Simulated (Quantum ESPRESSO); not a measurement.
**Carriers in MgS**

Aim: where do the bands of MgS have their extrema, how heavy are electrons and holes, and what Seebeck coefficient follows?

Calculated with Quantum ESPRESSO 7.5; DFT LDA, scalar-relativistic, plane waves, GBRV ultrasoft pseudopotentials.

### 1. Set-up

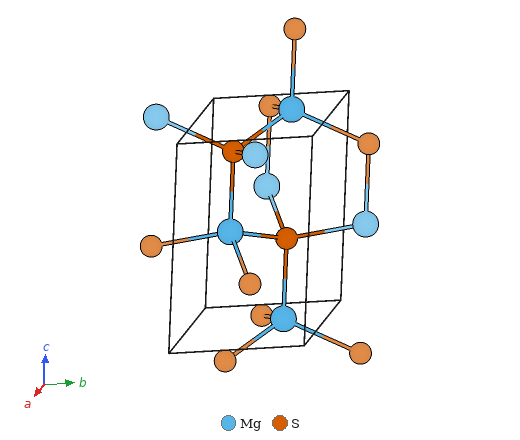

The starting structure, seen slightly off an axis (magnesium blue, sulfur orange). Some periodic images of atoms are drawn too.

### 2. A first look on a coarse mesh

A cheap first run: it tells metal from semiconductor and sets the mesh and the occupations of what follows.

probe.in reads:

```
 &control
    calculation='scf',
    prefix='x',
    outdir='./tmp',
    pseudo_dir='./pseudo',
    tprnfor=.true.,
    tstress=.true.,
    verbosity='high',
 /
 &system
    ibrav=0,
    nat=4,
    ntyp=2,
    ecutwfc=45.0,
    ecutrho=270.0,
    occupations='smearing',
    smearing='gaussian',
    degauss=0.01,
 /
 &electrons
    conv_thr=1.0d-07,
    mixing_beta=0.7,
    electron_maxstep=100,
 /
ATOMIC_SPECIES
 Mg     24.3050  Mg.upf
 S      32.0600  S.upf
CELL_PARAMETERS angstrom
     4.034621936    0.000000000    0.000000000
    -2.017310968    3.494085092    0.000000000
     0.000000000    0.000000000    6.432294000
ATOMIC_POSITIONS crystal
 Mg     0.666666667   0.333333333   0.495755000
 Mg     0.333333333   0.666666667   0.995755000
 S      0.333333333   0.666666667   0.379244000
 S      0.666666667   0.333333333   0.879244000
K_POINTS automatic
 6 6 4 0 0 0
```

Command:

```bash
$ OMP_NUM_THREADS=1 mpirun -n 4 pw.x -nk 4 -in probe.in > probe.out
```

The program printed:

```text
Program PWSCF v.7.5

     This program is part of the open-source Quantum ESPRESSO suite
     for quantum simulation of materials; please cite
         "P. Giannozzi et al., J. Phys.:Condens. Matter 21 395502 (2009);
         "P. Giannozzi et al., J. Phys.:Condens. Matter 29 465901 (2017);
         "P. Giannozzi et al., J. Chem. Phys. 152 154105 (2020);
     in publications or presentations arising from this work. More details at

     Message from routine setup:
     using ibrav=0 with symmetry is DISCOURAGED, use correct ibrav instead

     G-vector sticks info
     --------------------
     sticks:   dense  smooth     PW     G-vecs:    dense   smooth      PW
     Sum        1069     721    211                45795    24987    4031

     Using Slab Decomposition

     bravais-lattice index     =            0
     lattice parameter (alat)  =       7.6243  a.u.
     unit-cell volume          =     611.9259 (a.u.)^3
     number of atoms/cell      =            4
     number of atomic types    =            2
     number of electrons       =        32.00
     number of Kohn-Sham states=           20
     kinetic-energy cutoff     =      45.0000  Ry
     charge density cutoff     =     270.0000  Ry
     scf convergence threshold =      1.0E-07
     mixing beta               =       0.7000
     number of iterations used =            8  plain     mixing
     Exchange-correlation=  SLA  PZ   NOGX NOGC
                           (   1   1   0   0   0   0   0)

     celldm(1)=   7.624330  celldm(2)=   0.000000  celldm(3)=   0.000000
     celldm(4)=   0.000000  celldm(5)=   0.000000  celldm(6)=   0.000000

     crystal axes: (cart. coord. in units of alat)
               a(1) = (   1.000000   0.000000   0.000000 )
               a(2) = (  -0.500000   0.866025   0.000000 )
               a(3) = (   0.000000   0.000000   1.594274 )

     reciprocal axes: (cart. coord. in units 2 pi/alat)
               b(1) = (  1.000000  0.577350 -0.000000 )
               b(2) = (  0.000000  1.154701  0.000000 )
               b(3) = (  0.000000 -0.000000  0.627245 )

     PseudoPot. # 1 for Mg read from file:
     ./pseudo/Mg.upf
     Pseudo is Ultrasoft, Zval = 10.0
     Using radial grid of  821 points,  7 beta functions with:
                l(1) =   0
                l(2) =   0
                l(3) =   0
                l(4) =   1
                l(5) =   1
                l(6) =   2
                l(7) =   2
     Q(r) pseudized with  8 coefficients,  rinner =    1.200   1.200   1.200
                                                       1.200   1.200

     PseudoPot. # 2 for S  read from file:
     ./pseudo/S.upf
     Pseudo is Ultrasoft + core correction, Zval =  6.0
     Using radial grid of  907 points,  6 beta functions with:
                l(1) =   0
                l(2) =   0
                l(3) =   1
                l(4) =   1
                l(5) =   2
                l(6) =   2
     Q(r) pseudized with  8 coefficients,  rinner =    1.300   1.300   1.300
                                                       1.300   1.300

     atomic species   valence    mass     pseudopotential
     Mg               10.00    24.30500     Mg( 1.00)
     S                 6.00    32.06000     S ( 1.00)

     12 Sym. Ops. (no inversion) found ( 6 have fractional translation)

                                    s                        frac. trans.

      isym =  1     identity

 cryst.   s( 1) = (     1          0          0      )
                  (     0          1          0      )
                  (     0          0          1      )

 cart.    s( 1) = (  1.0000000  0.0000000  0.0000000 )
                  (  0.0000000  1.0000000  0.0000000 )
                  (  0.0000000  0.0000000  1.0000000 )

      isym =  2     180 deg rotation - cart. axis [0,0,1]

 cryst.   s( 2) = (    -1          0          0      )    f =(  0.0000000 )
                  (     0         -1          0      )       (  0.0000000 )
                  (     0          0          1      )       (  0.5000000 )

 cart.    s( 2) = ( -1.0000000  0.0000000  0.0000000 )    f =(  0.0000000 )
                  (  0.0000000 -1.0000000  0.0000000 )       (  0.0000000 )
                  (  0.0000000  0.0000000  1.0000000 )       (  0.7971371 )

      isym =  3      60 deg rotation - cryst. axis [0,0,1]

 cryst.   s( 3) = (     1          1          0      )    f =( -0.0000000 )
                  (    -1          0          0      )       (  0.0000000 )
                  (     0          0          1      )       (  0.5000000 )

 cart.    s( 3) = (  0.5000000 -0.8660254  0.0000000 )    f =( -0.0000000 )
                  (  0.8660254  0.5000000  0.0000000 )       (  0.0000000 )
                  (  0.0000000  0.0000000  1.0000000 )       (  0.7971371 )

      isym =  4      60 deg rotation - cryst. axis [0,0,-1]

 cryst.   s( 4) = (     0         -1          0      )    f =( -0.0000000 )
                  (     1          1          0      )       (  0.0000000 )
                  (     0          0          1      )       (  0.5000000 )

 cart.    s( 4) = (  0.5000000  0.8660254  0.0000000 )    f =( -0.0000000 )
                  ( -0.8660254  0.5000000  0.0000000 )       (  0.0000000 )
                  (  0.0000000  0.0000000  1.0000000 )       (  0.7971371 )

      isym =  5     120 deg rotation - cryst. axis [0,0,1]

 cryst.   s( 5) = (     0          1          0      )
                  (    -1         -1          0      )
                  (     0          0          1      )

 cart.    s( 5) = ( -0.5000000 -0.8660254  0.0000000 )
                  (  0.8660254 -0.5000000  0.0000000 )
                  (  0.0000000  0.0000000  1.0000000 )

      isym =  6     120 deg rotation - cryst. axis [0,0,-1]

 cryst.   s( 6) = (    -1         -1          0      )
                  (     1          0          0      )
                  (     0          0          1      )

 cart.    s( 6) = ( -0.5000000  0.8660254  0.0000000 )
                  ( -0.8660254 -0.5000000  0.0000000 )
                  (  0.0000000  0.0000000  1.0000000 )

      isym =  7     inv. 180 deg rotation - cart. axis [0,1,0]

 cryst.   s( 7) = (     1          0          0      )    f =( -0.0000000 )
                  (    -1         -1          0      )       (  0.0000000 )
                  (     0          0          1      )       (  0.5000000 )

 cart.    s( 7) = (  1.0000000  0.0000000  0.0000000 )    f =( -0.0000000 )
                  (  0.0000000 -1.0000000  0.0000000 )       (  0.0000000 )
                  (  0.0000000  0.0000000  1.0000000 )       (  0.7971371 )

[...]
k = 0.0000-0.5774 0.0000 (  3110 PWs)   bands (ev):

[...]
occupation numbers
[...]
k = 0.0000-0.5774 0.1568 (  3118 PWs)   bands (ev):

[...]
occupation numbers
[...]
k = 0.0000-0.5774-0.3136 (  3128 PWs)   bands (ev):

[...]
occupation numbers
[...]
k = 0.1667 0.2887 0.0000 (  3104 PWs)   bands (ev):

[...]
occupation numbers
[...]
k = 0.1667 0.2887 0.1568 (  3123 PWs)   bands (ev):

[...]
occupation numbers
[...]
k = 0.1667 0.2887-0.3136 (  3112 PWs)   bands (ev):

[...]
occupation numbers
[...]
k = 0.1667 0.4811 0.0000 (  3120 PWs)   bands (ev):

[...]
occupation numbers
[...]
k = 0.1667 0.4811 0.1568 (  3127 PWs)   bands (ev):

[...]
occupation numbers
[...]
k = 0.1667 0.4811-0.3136 (  3128 PWs)   bands (ev):

[...]
7.9426   7.9426   9.4580   9.4580

     occupation numbers
[...]
0.0000   0.0000   0.0000   0.0000

          k = 0.3333 0.5774 0.0000 (  3120 PWs)   bands (ev):

[...]
7.5485   9.7254  10.0559  10.0559

     occupation numbers
[...]
0.0000   0.0000   0.0000   0.0000

          k = 0.3333 0.5774 0.1568 (  3120 PWs)   bands (ev):

   -70.2706 -70.2706 -37.7103 -37.7103 -37.7076 -37.7076 -37.7076 -37.7071
    -7.5869  -7.5869   0.2619   0.2619   0.5236   1.3218   2.0234   2.0234
     8.0486   9.1179   9.1179   9.6612

     occupation numbers
     1.0000   1.0000   1.0000   1.0000   1.0000   1.0000   1.0000   1.0000
     1.0000   1.0000   1.0000   1.0000   1.0000   1.0000   1.0000   1.0000
     0.0000   0.0000   0.0000   0.0000

          k = 0.3333 0.5774-0.3136 (  3108 PWs)   bands (ev):

   -70.2706 -70.2706 -37.7104 -37.7104 -37.7075 -37.7075 -37.7073 -37.7073
    -7.5832  -7.5832   0.0603   0.0603   0.8824   0.8824   2.3992   2.3992
     8.4946   8.4946   9.0989   9.0989

     occupation numbers
     1.0000   1.0000   1.0000   1.0000   1.0000   1.0000   1.0000   1.0000
     1.0000   1.0000   1.0000   1.0000   1.0000   1.0000   1.0000   1.0000
     0.0000   0.0000   0.0000   0.0000

     the Fermi energy is     3.9049 ev

!    total energy              =    -298.72725271 Ry
     estimated scf accuracy    <       0.00000007 Ry
     smearing contrib. (-TS)   =      -0.00000000 Ry
     internal energy E=F+TS    =    -298.72725271 Ry

     The total energy is F=E-TS. E is the sum of the following terms:
     one-electron contribution =    -229.89420610 Ry
     hartree contribution      =     115.36778092 Ry
     xc contribution           =     -49.82777659 Ry
     ewald contribution        =    -134.37305094 Ry

     convergence has been achieved in   6 iterations

     Forces acting on atoms (cartesian axes, Ry/au):

     atom    1 type  1   force =    -0.00000000   -0.00000000    0.00199330
     atom    2 type  1   force =     0.00000000   -0.00000000    0.00199330
     atom    3 type  2   force =     0.00000000    0.00000000   -0.00199330
     atom    4 type  2   force =     0.00000000   -0.00000000   -0.00199330
     The non-local contrib.  to forces
     atom    1 type  1   force =     0.00000000   -0.00000000   -0.01757619
     atom    2 type  1   force =     0.00000000    0.00000000   -0.01757619
     atom    3 type  2   force =     0.00000000   -0.00000000   -0.00088656
     atom    4 type  2   force =    -0.00000000    0.00000000   -0.00088656
     The ionic contribution  to forces
     atom    1 type  1   force =    -0.00000002    0.00000001   -0.01976888
     atom    2 type  1   force =     0.00000002   -0.00000001   -0.01976888
     atom    3 type  2   force =     0.00000002   -0.00000001    0.01976888
     atom    4 type  2   force =    -0.00000002    0.00000001    0.01976888
     The local contribution  to forces
     atom    1 type  1   force =    -0.00000040    0.00000023    0.03938862
     atom    2 type  1   force =     0.00000121   -0.00000070    0.03938861
     atom    3 type  2   force =     0.00000002   -0.00000001   -0.02095614
     atom    4 type  2   force =    -0.00000001    0.00000000   -0.02095617
     The core correction contribution to forces
[...]
The Hubbard contrib.    to forces
     atom    1 type  1   force =     0.00000000    0.00000000    0.00000000
     atom    2 type  1   force =     0.00000000    0.00000000    0.00000000
     atom    3 type  2   force =     0.00000000    0.00000000    0.00000000
     atom    4 type  2   force =     0.00000000    0.00000000    0.00000000
     The SCF correction term to forces
     atom    1 type  1   force =     0.00000000   -0.00000000   -0.00005903
     atom    2 type  1   force =    -0.00000000    0.00000000   -0.00005903
     atom    3 type  2   force =    -0.00000000    0.00000000    0.00008713
     atom    4 type  2   force =     0.00000000   -0.00000000    0.00008713

     Total force =     0.003987     Total SCF correction =     0.000149

     Computing stress (Cartesian axis) and pressure

          total   stress  (Ry/bohr**3)                   (kbar)     P=      -21.75
  -0.00014324   0.00000000   0.00000000          -21.07        0.00        0.00
  -0.00000000  -0.00014324   0.00000000           -0.00      -21.07        0.00
   0.00000000   0.00000000  -0.00015710            0.00        0.00      -23.11

     kinetic stress (kbar)   7597.15     -0.00      0.00
                               -0.00   7597.15      0.00
                                0.00      0.00   7612.01

     local   stress (kbar)  -6686.89     -0.00      0.00
                               -0.00  -6686.89     -0.00
                                0.00     -0.00  -7227.84

     nonloc. stress (kbar)   4131.59     -0.00      0.00
                               -0.00   4131.59      0.00
                                0.00      0.00   4123.75

     hartree stress (kbar)   9149.01      0.00     -0.00
                                0.00   9149.01     -0.00
                               -0.00     -0.00   9436.03

     exc-cor stress (kbar)  -1436.17      0.00      0.00
                                0.00  -1436.17      0.00
                                0.00      0.00  -1436.17

     corecor stress (kbar)  -1926.56      0.00      0.00
                                0.00  -1926.56     -0.00
                                0.00     -0.00  -1926.44

     ewald   stress (kbar) -10849.20      0.00     -0.00
                                0.00 -10849.20     -0.00
                               -0.00     -0.00 -10604.46

     hubbard stress (kbar)      0.00      0.00      0.00
                                0.00      0.00      0.00
                                0.00      0.00      0.00

     DFT-D   stress (kbar)      0.00      0.00      0.00
[...]
XDM     stress (kbar)      0.00      0.00      0.00
[...]
dft-nl  stress (kbar)      0.00      0.00      0.00
                                0.00      0.00      0.00
                                0.00      0.00      0.00

     TS-vdW  stress (kbar)      0.00      0.00      0.00
                                0.00      0.00      0.00
                                0.00      0.00      0.00

     MDB     stress (kbar)      0.00      0.00      0.00
                                0.00      0.00      0.00
                                0.00      0.00      0.00

     3D-RISM stress (kbar)      0.00      0.00      0.00
                                0.00      0.00      0.00
                                0.00      0.00      0.00

     Writing all to output data dir ./tmp/x.save/ :
     XML data file, charge density, pseudopotentials, collected wavefunctions

   JOB DONE.
```

Run time: 8.1 s. Hardware: 4 MPI ranks of Arm Neoverse V1, shared host; peak memory 0.14 GiB; 32 s of CPU time.

This step gave:

```
free energy                  : -4064.3913 eV
energy per atom              : -1016.0978 eV
volume per atom              : 22.67 Å³
pressure                     : -2.175 GPa
gap on the ground-state mesh : 3.148 eV
```

Force by atom:

```csv
atom,x (eV/Å),y (eV/Å),z (eV/Å),size
Mg1,0.0000,0.0000,0.0512,0.0512
Mg2,0.0000,0.0000,0.0512,0.0512
S3,0.0000,0.0000,-0.0512,0.0512
S4,0.0000,0.0000,-0.0512,0.0512
```

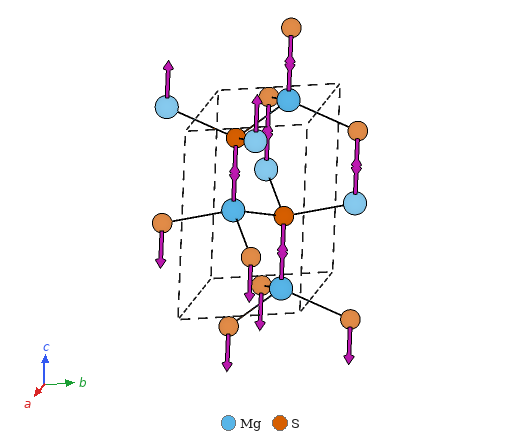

Force as arrows, the longest 0.0512 eV/Å. Some periodic images of atoms are drawn too.

The cell starts stretched (-2.2 GPa), and the mesh shows a gap of 3.15 eV.

[end of part 1 of 6]

[Launcher and loader lines and one remark on files are left out of these logs.]

[Logs are printed without paths, hosts, clocks, repeated set-up lines and the standing remarks that a program may print on its own settings, such as how far it seeks lower states.]

[Hosts, paths, dates, database ids (printed as entryN), source tags and the programs' standing remarks are cut or masked in the printed files.]
